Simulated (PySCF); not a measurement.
# CH3NOSSi (SMILES [H]/N=C1/S[SiH]1O) at B2PLYP/cc-pVDZ

What is the vertical ionisation energy of CH3NOSSi at B2PLYP/cc-pVDZ? The job is set up through a Python script.

Program for the calculation: PySCF 2.14.0.

## Step 1: The structure to begin with

CH3NOSSi has 8 atoms, charge 0, and is taken as a singlet. As SMILES, `[H]/N=C1/S[SiH]1O`. The shape is that of a PBE0-D4/def2-TZVP optimisation. This is one conformer, not always the lowest.

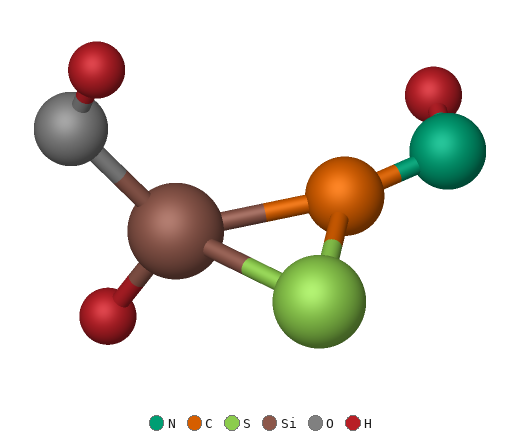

The structure, seen from a chosen angle (nitrogen teal, carbon orange, sulfur green, silicon brown, oxygen grey, hydrogen red).

## Step 2: The energy at B2PLYP/cc-pVDZ

The input, run.py:

```python
# N=C1S[SiH]1O
from pyscf import gto, dft, mp

system = gto.M(
    atom='''
N      0.360749     3.163024     2.632955
C      0.415362     1.068829     1.533702
S     -0.014929    -2.065093     2.937579
Si     0.610382    -1.351721    -0.915761
O     -1.571496    -1.838326    -3.029987
H      0.656302     4.595625     1.377799
H      3.019026    -2.062636    -2.113092
H     -3.300974    -1.617606    -2.528265
''',
    basis='cc-pvdz',
    max_memory=1860,
    spin=0,
    unit='bohr',
    charge=0,
    verbose=4,
)

ks = dft.RKS(system, xc='0.53*HF + 0.47*B88, 0.73*LYP')
ks.grids.level = 4
ks.conv_tol = 1e-10
ks.kernel()
if not ks.converged:
    ks = ks.newton().run(ks.mo_coeff, ks.mo_occ)

pt = mp.MP2(ks, frozen=13).run()
e_final = ks.e_tot + 0.27 * pt.e_corr
print('PT2 part  %.8f' % (0.27 * pt.e_corr))
print('E(%s) = %.9f' % ('B2PLYP', e_final))
```

Launch:

```
$ OMP_NUM_THREADS=1 python run.py
```

Output:

```text
PySCF version 2.14.0

[INPUT] num. atoms = 8
[INPUT] num. electrons = 54
[INPUT] charge = 0
[INPUT] spin (= nelec alpha-beta = 2S) = 0
[INPUT] symmetry False subgroup None
[INPUT] Mole.unit = bohr
[INPUT] Symbol           X                Y                Z      unit          X                Y                Z       unit  Magmom
[INPUT]  1 N      0.190900149662   1.673800218393   1.393299783378 AA    0.360749000000   3.163024000000   2.632955000000 Bohr   0.0
[INPUT]  2 C      0.219800104682   0.565599949170   0.811600146742 AA    0.415362000000   1.068829000000   1.533702000000 Bohr   0.0
[INPUT]  3 S     -0.007900086582  -1.092800154030   1.554499862077 AA   -0.014929000000  -2.065093000000   2.937579000000 Bohr   0.0
[INPUT]  4 Si     0.323000244356  -0.715299948722  -0.484599851849 AA    0.610382000000  -1.351721000000  -0.915761000000 Bohr   0.0
[INPUT]  5 O     -0.831599870252  -0.972800225442  -1.603400069784 AA   -1.571496000000  -1.838326000000  -3.029987000000 Bohr   0.0
[INPUT]  6 H      0.347300061881   2.431900019934   0.729099832028 AA    0.656302000000   4.595625000000   1.377799000000 Bohr   0.0
[INPUT]  7 H      1.597599758375  -1.091499965623  -1.118200130977 AA    3.019026000000  -2.062636000000  -2.113092000000 Bohr   0.0
[INPUT]  8 H     -1.746800214639  -0.856000231447  -1.337900221167 AA   -3.300974000000  -1.617606000000  -2.528265000000 Bohr   0.0

nuclear repulsion = 272.120730462441
number of shells = 34
number of NR pGTOs = 181
number of NR cGTOs = 93
basis = cc-pvdz
ecp = {}

******** <class 'pyscf.dft.rks.RKS'> ********
method = RKS
initial guess = minao
damping factor = 0
level_shift factor = 0
DIIS = <class 'pyscf.scf.diis.CDIIS'>
diis_start_cycle = 1
diis_space = 8
diis_damp = 0
SCF conv_tol = 1e-10
SCF conv_tol_grad = None
SCF max_cycles = 50
direct_scf = True
direct_scf_tol = 1e-13
XC library pyscf.dft.libxc version 7.0.0
    S. Lehtola, C. Steigemann, M. J.T. Oliveira, and M. A.L. Marques.,  SoftwareX 7, 1–5 (2018)
XC functionals = 0.53*HF + 0.47*B88, 0.73*LYP
    A. D. Becke.,  Phys. Rev. A 38, 3098 (1988)
    C. Lee, W. Yang, and R. G. Parr.,  Phys. Rev. B 37, 785 (1988)
    B. Miehlich, A. Savin, H. Stoll, and H. Preuss.,  Chem. Phys. Lett. 157, 200 (1989)
radial grids:
    Treutler-Ahlrichs [JCP 102, 346 (1995); DOI:10.1063/1.469408] (M4) radial grids

becke partition: Becke, JCP 88, 2547 (1988); DOI:10.1063/1.454033
pruning grids: <function nwchem_prune>
grids dens level: 4
symmetrized grids: False
atomic radii adjust function: <function treutler_atomic_radii_adjust>
small_rho_cutoff = 0
Set gradient conv threshold to 1e-05
Initial guess from minao.
tot grids = 189480
init E= -857.742937334966
  HOMO = -0.253070733689566  LUMO = -0.0582084856261407  gap/eV = 5.30247
cycle= 1 E= -856.824463503997  delta_E= 0.918  |g|= 0.697  |ddm|= 2.73
  HOMO = -0.267370105772345  LUMO = 0.00950445493474428  gap/eV = 7.53414
cycle= 2 E= -856.785174645883  delta_E= 0.0393  |g|= 0.846  |ddm|= 1.07
  HOMO = -0.284067693344656  LUMO = 0.0236822210575323  gap/eV = 8.37430
cycle= 3 E= -856.930249826128  delta_E= -0.145  |g|= 0.0717  |ddm|=  0.6
  HOMO = -0.290902055642781  LUMO = 0.0201066863376633  gap/eV = 8.46298
cycle= 4 E= -856.931409603848  delta_E= -0.00116  |g|= 0.0435  |ddm|= 0.0926
  HOMO = -0.291474442549046  LUMO = 0.0213754654775005  gap/eV = 8.51308
cycle= 5 E= -856.931865064419  delta_E= -0.000455  |g|= 0.00829  |ddm|= 0.0407
  HOMO = -0.290451934170729  LUMO = 0.0225196808221626  gap/eV = 8.51639
cycle= 6 E= -856.931888902683  delta_E= -2.38e-05  |g|= 0.00441  |ddm|= 0.0132
  HOMO = -0.290961939766668  LUMO = 0.0222912981761421  gap/eV = 8.52405
cycle= 7 E= -856.931895252334  delta_E= -6.35e-06  |g|= 0.00118  |ddm|= 0.00611
  HOMO = -0.291000164204043  LUMO = 0.022331548412593  gap/eV = 8.52619
cycle= 8 E= -856.931896070082  delta_E= -8.18e-07  |g|= 0.00031  |ddm|= 0.00292
  HOMO = -0.290993442050942  LUMO = 0.0223571757741063  gap/eV = 8.52670
cycle= 9 E= -856.931896110036  delta_E= -4e-08  |g|= 7.99e-05  |ddm|= 0.000581
  HOMO = -0.291004562810976  LUMO = 0.0223469488373911  gap/eV = 8.52673
cycle= 10 E= -856.931896112237  delta_E= -2.2e-09  |g|= 3.08e-05  |ddm|= 0.000159
  HOMO = -0.291002465138479  LUMO = 0.0223494928686341  gap/eV = 8.52674
cycle= 11 E= -856.931896112535  delta_E= -2.98e-10  |g|= 9.79e-06  |ddm|= 3.95e-05
  HOMO = -0.291002336400241  LUMO = 0.0223495295144156  gap/eV = 8.52674
cycle= 12 E= -856.931896112567  delta_E= -3.25e-11  |g|= 3.66e-06  |ddm|= 1.78e-05
  HOMO = -0.291002299514829  LUMO = 0.0223493442713552  gap/eV = 8.52673
Extra cycle  E= -856.931896112572  delta_E= -4.55e-12  |g|= 4.24e-06  |ddm|= 6.42e-06
converged SCF energy = -856.931896112572

******** <class 'pyscf.mp.mp2.RMP2'> ********
nocc = 14, nmo = 80
frozen orbitals 13
E(RMP2) = -857.804036819575  E_corr = -0.872140707003333
E(SCS-RMP2) = -857.777428035302  E_corr = -0.845531922730227
E_corr(same-spin) = -0.231965683469736
E_corr(oppo-spin) = -0.640175023533596
PT2 part  -0.23547799
E(B2PLYP) = -857.167374103
```

It took 20 s on 1 thread of Arm Neoverse V1, shared host; peak memory 0.47 GiB.

## Step 3: The doublet cation at the same level

The input, job.py:

```python
from pyscf import gto, dft, mp

molecule = gto.Mole()
molecule.atom = '''
N    0.190900   1.673800   1.393300
C    0.219800   0.565600   0.811600
S   -0.007900  -1.092800   1.554500
Si   0.323000  -0.715300  -0.484600
O   -0.831600  -0.972800  -1.603400
H    0.347300   2.431900   0.729100
H    1.597600  -1.091500  -1.118200
H   -1.746800  -0.856000  -1.337900
'''
molecule.spin = 1
molecule.verbose = 3
molecule.max_memory = 1860
molecule.charge = 1
molecule.basis = 'cc-pvdz'
molecule.build()

myscf = dft.UKS(molecule, xc='0.53*HF + 0.47*B88, 0.73*LYP')
myscf.grids.level = 4
myscf.conv_tol = 1e-10
myscf.kernel()
if not myscf.converged:
    myscf = myscf.newton().run(myscf.mo_coeff, myscf.mo_occ)

pt = mp.MP2(myscf, frozen=13).run()
e_tot = myscf.e_tot + 0.27 * pt.e_corr
print('PT2 part  %.8f' % (0.27 * pt.e_corr))
print('Final energy', e_tot)
```

Launch:

```
$ OMP_NUM_THREADS=1 python job.py
```

Output:

```text
WARN: HOMO -0.253070746488541 >= LUMO -0.253070746488544

converged SCF energy = -856.607621455514  <S^2> = 0.77530436  2S+1 = 2.0251463
E(UMP2) = -857.481906671167  E_corr = -0.874285215652811
E(SCS-UMP2) = -857.451289545611  E_corr = -0.843668090096485
PT2 part  -0.23605701
Final energy -856.8436784637406
```

Run time: 68 s. Hardware: 1 thread of Arm Neoverse V1, shared host; peak memory 0.49 GiB.

## Step 4: What came out

Level: B2PLYP/cc-pVDZ, 13 core orbitals frozen.

| quantity | value |
| --- | --- |
| singlet CH3NOSSi: total energy | -857.16737 Eh |
| singlet CH3NOSSi: dipole moment (SCF part) | 2.66 D |
| singlet CH3NOSSi: HOMO energy (SCF part's orbitals) | -7.92 eV |
| singlet CH3NOSSi: LUMO energy (SCF part's orbitals) | 0.61 eV |
| singlet CH3NOSSi: HOMO–LUMO gap (SCF part's orbitals) | 8.53 eV |
| doublet cation: total energy | -856.84368 Eh |
| doublet cation: HOMO energy (SCF part's orbitals) (highest over α and β) | -14.52 eV |
| doublet cation: LUMO energy (SCF part's orbitals) (lowest over α and β) | -9.67 eV |
| doublet cation: ⟨S²⟩ | 0.775 |
| vertical ionisation energy (to the doublet cation) | 8.808 eV |

The vertical ionisation energy comes to 8.81 eV (203 kcal/mol). The negative HOMO energy of the first species, 7.92 eV, lies 0.89 eV below that difference.
